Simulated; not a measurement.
# Formation energy of V_F in BaLiF₃

An F vacancy (V_F) in BaLiF₃ (Pm3̄m), in a supercell of 80 atoms. The total energies were computed with LDA. Formation energies are given with chemical potentials of the pure elements. For F this is the F-rich limit, where the defect costs the most; other conditions shift all charge states alike. Each straight piece belongs to one charge state, whose charge is the slope; dots mark the transition levels.

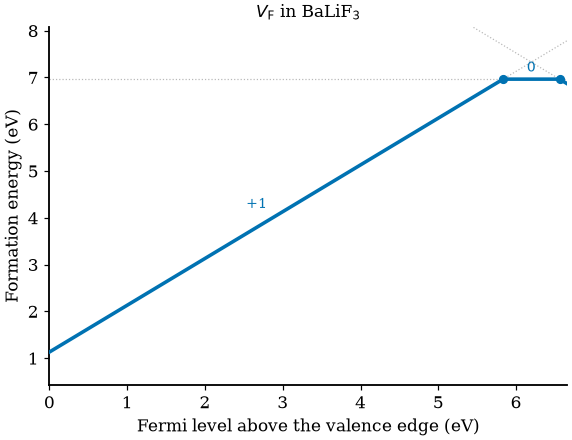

From the valence edge to the conduction edge the lowest charge state goes +1 → 0 → −1. The transition levels are ε(+1/0) = 5.83 eV and ε(0/−1) = 6.56 eV above the valence edge. ε(0/−1) lies so close to a band edge that a cell of 80 atoms can't tell it from a shallow level.

Charge states from +1 to −1 were run. Charged states carry corrections for the periodic images and the potential's zero, of up to 0.24 eV. LDA gives a gap of 6.66 eV, probably less than the measured one, and it can misplace deep levels by an eV or more. The host's structure is taken as given; whether BaLiF₃ has it at room conditions isn't tested.

Measured cost of this study's runs, whether or not they are used above, all on 4 threads of Arm Neoverse V1, shared host:

| run | level | formula | atoms | charge | k-mesh | cutoff | wall time |
| --- | --- | --- | --- | --- | --- | --- | --- |
| cell relaxation | LDA | BaLiF3 | 5 | 0 | 7×7×7 | 420 eV | 3.1 s |
| DFPT phonons | LDA | BaLiF3 | 5 | 0 | 6×6×6 | 420 eV | 20 s |
| relaxation of atoms | LDA | Ba16Li16F47 | 79 | -1 | 1×1×1 | 420 eV | 1.9 min |
| relaxation of atoms | LDA, spin-polarised | Ba16Li16F47 | 79 | 0 | 1×1×1 | 420 eV | 3.8 min |
| relaxation of atoms | LDA | Ba16Li16F47 | 79 | +1 | 1×1×1 | 420 eV | 91 s |
| SCF | LDA | BaLiF3 | 10 in the unit cell | 0 | 1×1×1 | 420 eV | 16 s |
| SCF | LDA | Ba16Li16F47 | 79 | -1 | 1×1×1 | 420 eV | 42 s |
| SCF and fields at the nuclei | LDA, spin-polarised | Ba16Li16F47 | 79 | 0 | 1×1×1 | 420 eV | 87 s |
| SCF | LDA | Ba16Li16F47 | 79 | +1 | 1×1×1 | 420 eV | 37 s |
| SCF | LDA | BaLiF3 | 80 | 0 | 1×1×1 | 420 eV | 16 s |
| place-levels (post-processing) | LDA | Ba16Li16F47 | 79 | 0 | – | – | 11 s |

Each time is that of one step. Some steps read the files of earlier runs, which need not all be listed here.
